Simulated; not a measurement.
# EuS (Fm-3m): thermal expansion under pressure

Wanted: expansion, heat capacity and stiffness of EuS along isobars.

Calculated with an electronic-structure code; DFT PBE, scalar-relativistic, plane waves, PAW.

The database entry behind the starting cell differs from later determinations by our own check (0.1 to 0.3 % short, probably kX units), so it need not match the best structure at ambient conditions.

## Step 1: Set-up

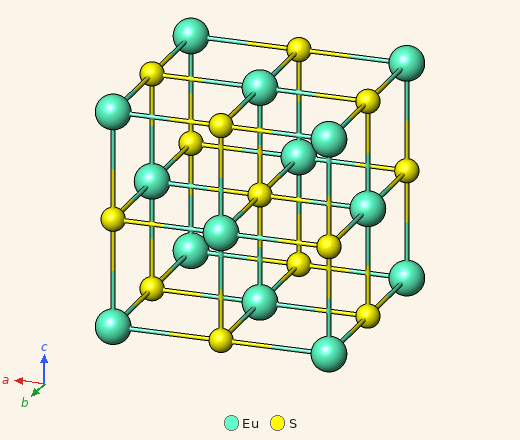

Start, viewed from a free direction; europium green, sulfur yellow. This picture shows the conventional cell, with its axes. Some periodic images of atoms are drawn too.

As a file:

```cif
data_structure
_symmetry_space_group_name_H-M 'Fm-3m'
_symmetry_Int_Tables_number 225
_cell_length_a 5.9570
_cell_length_b 5.9570
_cell_length_c 5.9570
_cell_angle_alpha 90.000
_cell_angle_beta 90.000
_cell_angle_gamma 90.000
_cell_volume 211.39
loop_
_atom_site_label
_atom_site_type_symbol
_atom_site_symmetry_multiplicity
_atom_site_Wyckoff_symbol
_atom_site_fract_x
_atom_site_fract_y
_atom_site_fract_z
_atom_site_occupancy
Eu1 Eu 4 a 0.00000 0.00000 0.00000 1
S1 S 4 b 0.50000 0.00000 0.00000 1
```

## Step 2: A first coarse run

Before spending time, one coarse run tells the gap and the pressure of the starting cell.

The input, input.yaml:

```yaml
crystal:
  lattice:
    - [0.0, 2.9785, 2.9785]
    - [2.9785, 0.0, 2.9785]
    - [2.9785, 2.9785, 0.0]
  atoms:
    - { symbol: Eu, position: [0.0, 0.0, 0.0], spin: 7.0 }
    - { symbol: S, position: [0.5, 0.5, 0.5] }
kpoints:
  mp_grid: { grid: [6, 6, 6] }
hamiltonian:
  xc: pbe
scf:
  occupations: { method: gaussian, width: 0.1 }
  lower_state_search: "off"
output:
  forces: true
  stress: true
  eigenvalues: true
  populations: true
magnetization:
  spin_polarized: true
```

Launch:

```sh
dft run input.yaml --threads 8 --pin off --max-ram 16384MiB --backend cpu --events-out ev --progress --plain --runs-dir out
```

Numbers of over 12 decimals in the logs are rounded to 6 here.

The log of the run:

```text
Eu: projections on atomic orbitals take those of the free atom [Kr 4d10] 4f7 5s2 5p6 5d0 6s2, of charge +0.00 (hamiltonian.pseudopotentials.projection_atoms); the dataset's partial waves leave at most 1.0e-3 of an orbital's norm unspanned inside its sphere
Engine: dft, aarch64-unknown-linux-gnu
Pseudopotentials: kind: paw
Pseudopotential: Eu, paw, valence charge 17, recommended cutoff 420 eV (normal), Eu.paw
Pseudopotential: S, paw, valence charge 6, recommended cutoff 420 eV (normal), S.paw
Functional definition: PBE
  parameter kappa = 0.804
  parameter beta = 0.066725
  exchange = pbe_x(kappa = kappa, mu = beta*pi^2/3)
  correlation = pbe_c(beta = beta)
Crystal: 2 atoms, lattice volume = 52.847 Å³
Basis set: ecut = 420 eV, 1037 PW (Γ), exchange–correlation on 60×60×60 points (8 copies of the dense FFT grid, shifted against one another)
Bands: 19, of which v1, the nominal top of the filled ones, is band 12 counted from 1 (11 counted from 0)
Symmetry: 48 space group operations
Space group: Fm-3m (ITA 225), of the structure as read, at distance tolerance 3.8e-5 Å
Magnetic group: BNS 225.116 (UNI 1618), of the structure as read, at distance tolerance 3.8e-5 Å
k-points: 16 of 216
Non-local potential: Eu, projectors of the file, l = 0: 3, l = 1: 2, l = 2: 2, l = 3: 3
Non-local potential: S, projectors of the file, l = 0: 2, l = 1: 2, l = 2: 2
PAW form: soft (Blöchl's): semilocal exchange-correlation on the pseudo side does not see the compensation charge
PAW one-centre angular grid: Eu, 590 points (default); XC on 64 Gauss nodes
PAW one-centre angular grid: S, 110 points (default); XC on 64 Gauss nodes
Initial density: superposition of atomic densities (chi_scale 0.1, normalization cell)
Starting moments: Σ|m| = 7 μB on 1 of 2 sites
Initial wavefunctions: pseudopotential atomic-orbital guess
Functional: x = pbe(κ = 0.804, μ = 0.219515), c = pbe(β = 0.066725)
SCF iter   1: F=—  HF=-9670.902204 eV  |F-HF|=—  |Δ(HF+E_count)|=         —  Δρ=2.80e-1 (↑2.80e-1 ↓2.12e-1)  dr2=2.82e0  dr2_m=2.91e1  M=7.000 μB ∫|m|=7.248 μB  β_m=1.00  ethr=3.10e-3  ⟨swp⟩=5.5  Hψ=2882  notcnv=0
preconditioner: auto → none  [insulator: Δε(μ)=0.343 eV  Ē_g=10.955 eV  σ=0.100 eV  W_gap=0.98  n_scr=14 (ndim 8)  ℏωp=23.4 eV  f_vac=0.000  D(μ)=0.01/eV (n_scr^D=0)  ε∞_Penn≈5.6]
SCF iter   2: F=—  HF=-9663.883875 eV  |F-HF|=—  |Δ(HF+E_count)|=    7.02e0  Δρ=2.40e-2 (↑1.02e-2 ↓2.40e-2)  dr2=4.79e-1  dr2_m=6.52e-2  M=6.907 μB ∫|m|=7.046 μB  β_m=0.30  ethr=3.10e-3  ⟨swp⟩=3.4  Hψ=1818  notcnv=0  defer=33
SCF iter   3: F=—  HF=-9667.699561 eV  |F-HF|=—  |Δ(HF+E_count)|=    3.82e0  Δρ=3.99e-2 (↑3.99e-2 ↓1.10e-2)  dr2=4.80e-1  dr2_m=2.84e-1  M=7.000 μB ∫|m|=7.170 μB  β_m=1.00  ethr=2.08e-3  ⟨swp⟩=3.0  Hψ=1280  notcnv=0  defer=32
SCF iter   4: F=—  HF=-9670.283675 eV  |F-HF|=—  |Δ(HF+E_count)|=    2.58e0  Δρ=5.59e-3 (↑5.59e-3 ↓5.49e-3)  dr2=2.35e-2  dr2_m=6.62e-3  M=6.972 μB ∫|m|=7.104 μB  β_m=1.00  ethr=2.08e-3  ⟨swp⟩=3.2  Hψ=1467  notcnv=0  defer=32
SCF iter   5: F=—  HF=-9671.669649 eV  |F-HF|=—  |Δ(HF+E_count)|=    1.39e0  Δρ=3.29e-3 (↑3.29e-3 ↓2.95e-3)  dr2=8.39e-4  dr2_m=4.47e-3  M=6.972 μB ∫|m|=7.105 μB  β_m=0.30  ethr=1.02e-4  ⟨swp⟩=2.2  Hψ=1255  notcnv=0  defer=36
SCF iter   6: F=—  HF=-9672.274107 eV  |F-HF|=—  |Δ(HF+E_count)|=   6.04e-1  Δρ=3.53e-3 (↑1.55e-3 ↓3.53e-3)  dr2=5.11e-3  dr2_m=1.95e-3  M=6.976 μB ∫|m|=7.111 μB  β_m=1.00  ethr=3.65e-6  ⟨swp⟩=2.7  Hψ=1213  notcnv=0  defer=36
SCF iter   7: F=—  HF=-9672.622720 eV  |F-HF|=—  |Δ(HF+E_count)|=   3.49e-1  Δρ=1.42e-3 (↑1.05e-3 ↓1.42e-3)  dr2=5.49e-5  dr2_m=7.18e-4  M=6.974 μB ∫|m|=7.106 μB  β_m=0.30  ethr=3.65e-6  ⟨swp⟩=2.7  Hψ=1287  notcnv=0  defer=36
SCF iter   8: F=—  HF=-9672.762356 eV  |F-HF|=—  |Δ(HF+E_count)|=   1.40e-1  Δρ=3.25e-3 (↑3.25e-3 ↓9.91e-4)  dr2=2.32e-3  dr2_m=2.13e-3  M=6.973 μB ∫|m|=7.103 μB  β_m=0.30  ethr=2.39e-7  ⟨swp⟩=3.0  Hψ=1485  notcnv=0  defer=36
SCF iter   9: F=—  HF=-9672.827694 eV  |F-HF|=—  |Δ(HF+E_count)|=   6.53e-2  Δρ=1.19e-3 (↑6.90e-4 ↓1.19e-3)  dr2=3.92e-4  dr2_m=3.42e-4  M=6.976 μB ∫|m|=7.109 μB  β_m=1.00  ethr=2.39e-7  ⟨swp⟩=3.5  Hψ=1302  notcnv=0  defer=36
SCF iter  10: F=—  HF=-9672.863291 eV  |F-HF|=—  |Δ(HF+E_count)|=   3.56e-2  Δρ=4.55e-4 (↑4.25e-4 ↓4.55e-4)  dr2=2.37e-4  dr2_m=2.32e-5  M=6.976 μB ∫|m|=7.109 μB  β_m=1.00  ethr=2.39e-7  ⟨swp⟩=3.2  Hψ=1220  notcnv=0  defer=36
SCF iter  11: F=—  HF=-9672.878534 eV  |F-HF|=—  |Δ(HF+E_count)|=   1.52e-2  Δρ=8.89e-4 (↑8.89e-4 ↓1.90e-4)  dr2=2.27e-4  dr2_m=1.38e-4  M=6.974 μB ∫|m|=7.106 μB  β_m=0.30  ethr=2.39e-7  ⟨swp⟩=2.1  Hψ=1109  notcnv=0  defer=36
SCF iter  12: F=—  HF=-9672.885434 eV  |F-HF|=—  |Δ(HF+E_count)|=   6.90e-3  Δρ=2.34e-4 (↑1.56e-4 ↓2.34e-4)  dr2=4.53e-6  dr2_m=1.80e-5  M=6.975 μB ∫|m|=7.108 μB  β_m=0.30  ethr=2.39e-7  ⟨swp⟩=2.0  Hψ=969  notcnv=0  defer=36
Mixer restart at iter 12: flushing history
spin-set hold released at iteration 12 (settled: charge residual and site-moment steps within their bounds): the magnetisation degrees of freedom join the quasi-Newton model from the next iteration; the mixer history was flushed
SCF iter  13: F=—  HF=-9672.888942 eV  |F-HF|=—  |Δ(HF+E_count)|=   3.51e-3  Δρ=2.41e-4 (↑2.32e-4 ↓2.41e-4)  dr2=9.97e-8  dr2_m=2.71e-5  M=6.975 μB ∫|m|=7.108 μB  β_m=0.63  ethr=1.97e-8  ⟨swp⟩=3.2  Hψ=1065  notcnv=0  defer=36
SCF iter  14: F=—  HF=-9672.892534 eV  |F-HF|=—  |Δ(HF+E_count)|=   3.59e-3  Δρ=2.65e-4 (↑2.65e-4 ↓1.46e-4)  dr2=7.90e-5  dr2_m=3.57e-6  M=6.976 μB ∫|m|=7.109 μB  β_m=0.55  ethr=4.34e-10  ⟨swp⟩=4.2  Hψ=1568  notcnv=0  defer=36
SCF iter  15: F=—  HF=-9672.892542 eV  |F-HF|=—  |Δ(HF+E_count)|=   8.00e-6  Δρ=5.12e-4 (↑5.12e-4 ↓7.14e-5)  dr2=9.78e-5  dr2_m=4.02e-5  M=6.975 μB ∫|m|=7.107 μB  β_m=0.55  ethr=4.34e-10  ⟨swp⟩=3.8  Hψ=1387  notcnv=0  defer=36
SCF iter  16: F=—  HF=-9672.892526 eV  |F-HF|=—  |Δ(HF+E_count)|=   1.55e-5  Δρ=1.10e-4 (↑1.10e-4 ↓4.07e-5)  dr2=2.50e-6  dr2_m=2.66e-6  M=6.975 μB ∫|m|=7.108 μB  β_m=0.78  ethr=4.34e-10  ⟨swp⟩=3.3  Hψ=1272  notcnv=0  defer=36
iter 17 met the thresholds in force, and the SCF goes on: an eigenvalue changes by 0.73 meV, over its tolerance of 0.50 meV (output.eigenvalues, Limitations)
SCF iter  17: F=-9672.892526 eV  HF=-9672.892526 eV  |F-HF|=7.25e-8  |Δ(HF+E_count)|=   1.98e-7  Δρ=7.52e-6 (↑7.52e-6 ↓4.42e-6)  dr2=9.04e-8  dr2_m=5.38e-9  M=6.975 μB ∫|m|=7.108 μB  β_m=0.62  ethr=4.34e-10  ⟨swp⟩=7.0  Hψ=3323  notcnv=0
SCF iter  18: F=-9672.892526 eV  HF=-9672.892526 eV  |F-HF|=5.58e-10  |Δ(HF+E_count)|=   2.83e-8  Δρ=1.43e-6 (↑9.60e-7 ↓1.43e-6)  dr2=5.03e-10  dr2_m=5.60e-10  M=6.975 μB ∫|m|=7.108 μB  ethr=3.93e-10  ⟨swp⟩=3.4  Hψ=1976  notcnv=0
SCF 1 converged in 18 iterations: F = -9672.892526 eV  dr2 = 5.03e-10
  greatest PAW one-centre occupation: 1.000 electrons in one spin orbital (limit 2), on the Eu atom at site 0 (counted from 0), in its partial waves of l = 0
SCF converged after 18 iterations
an eigenvalue changed by more than its tolerance at an iteration that met the thresholds in force, so the SCF went on 1 time: the last check found none over its tolerance
Magnetization: 6.9752 μB (14.9876 up, 8.0124 down)
Absolute magnetization: 7.1080 μB (∫|ρ↑−ρ↓|, with the PAW one-centre terms)
Spin contamination: 0.0110 ħ² per cell (⟨S²⟩ above its minimum at these occupations)
Per-site moments (μB) at R_I (Å): [(6.756436, 1.22863125), (-0.060121, 1.22863125)]
Free energy (F): -9672.892526 eV
Harris-Foulkes:  -9672.892526 eV  (|F-HF|=5.58e-10)
Internal energy: -9672.887261 eV  (E = F + TS)
E sigma→0 (E₀):  -9672.889894 eV
Entropy (-TS):   -0.005266 eV (-2.633 meV/atom)
Fermi energy:    10.285841 eV
--- Per-component energies (eV) ---
  E_band       = -7.875994
  E_kinetic    = 460.221368
  E_local      = -2149.458978  (includes V_loc(G=0)·N_el)
  E_nonlocal   = 499.188708
  E_hartree    = 850.080207
  E_xc         = -276.267279
  E_vxc        = -292.801738  (∫ρ·V_xc dr)
  E_paw        = -6987.006605  (= ΣΔE_a)
  E_vpaw       = -225.185935  (= ΣTr[D̂ρ^β])
  E_aug_tail   = 0.000002  (compensation charges beyond the density's cutoff)
  E_ewald      = -2069.644683
  E_smearing   = -0.005266  (= −TS)
  E_closure    = -0.000000  (closes the sum)
  Σ components = -9672.892526   (vs F -9672.892526, Δ=0.00e0)
--- Forces (eV/Å), atoms counted from 1 ---
  atom   1  Eu    -0.00000000     0.00000000    -0.00000000
  atom   2  S      0.00000000    -0.00000000    -0.00000000
  max |Σ_I F_I| component: 5.36e-30 eV/Å
--- Stress (GPa, compression-positive) ---
       -2.555757      -0.000000      -0.000000
        0.000000      -2.555757      -0.000000
       -0.000000      -0.000000      -2.555757
  P = ⅓ Tr σ = -2.5558 GPa (-25.558 kbar)
--- Band table (eV; the first three rows and the last of 32) ---
  k-point 0 ↑: bands = [... 8 lower, 9.8937, 10.0499, 10.0499, 10.0499, 10.3685, 10.3685, 10.3685, 11.1747, ... 3 higher]
  k-point 1 ↑: bands = [... 8 lower, 9.8818, 10.0031, 10.0031, 10.0511, 10.1408, 10.1754, 10.1754, 11.5590, ... 3 higher]
  k-point 2 ↑: bands = [... 8 lower, 9.8747, 9.9427, 9.9427, 10.0408, 10.0408, 10.0497, 10.0532, 12.2057, ... 3 higher]
  k-point 15 ↓: bands = [... 8 lower, 11.4149, 13.7316, 14.4041, 14.5545, 14.5560, 14.6030, 14.7358, 14.9114, ... 3 higher]
--- Löwdin populations: 2 sites ---
  site symbol       q [e]    m [muB]
     0     Eu     16.7118     7.0579
     1      S      6.2536    -0.0964
  spilling = 0.001507 (of n_electrons = 23.000000)
```

Elapsed: 2.7 s, on 8 threads of Arm Neoverse V1, shared host; peak memory 0.36 GiB; 6.7 s of CPU time.

This step gave:

| Property | Result |
| --- | --- |
| magnetization | 6.975 μB |
| absolute magnetization | 7.108 μB |
| site moments | 6.756, -0.06012 μB |
| pressure | -2.556 GPa |
| volume per atom | 26.42 Å³/atom |
| gap on the k-mesh | 0 eV |

Site moment by atom:

```tsv
atom	site moment (μB)
Eu1	6.76
S2	-0.06
```

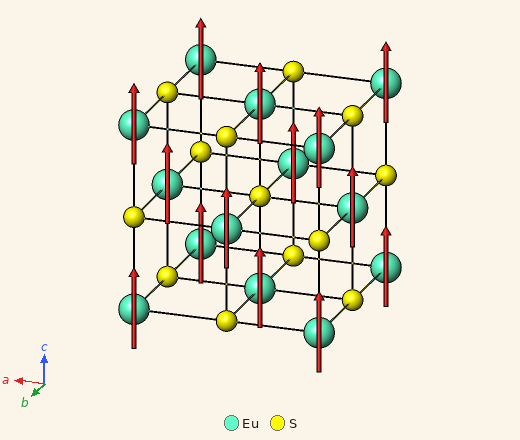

Site moment as arrows, the longest 6.76 μB. Up and down stand for the sign. Arrows give size and sign along the axis of quantisation, drawn up and down the page. Some periodic images of atoms are drawn too.

The start is under -2.6 GPa at this level and looks like a metal on this mesh.

(Continued in part 2 of 4.)

[Logs are printed without paths, hosts, clocks, repeated set-up lines and the standing remarks that a program may print on its own settings, such as how far it seeks lower states.]

[Hosts, paths, dates, database ids (printed as entryN), source tags and the programs' standing remarks are cut or masked in the printed files.]

[A step with changed settings may run another functional than the one named; its input shows which.]
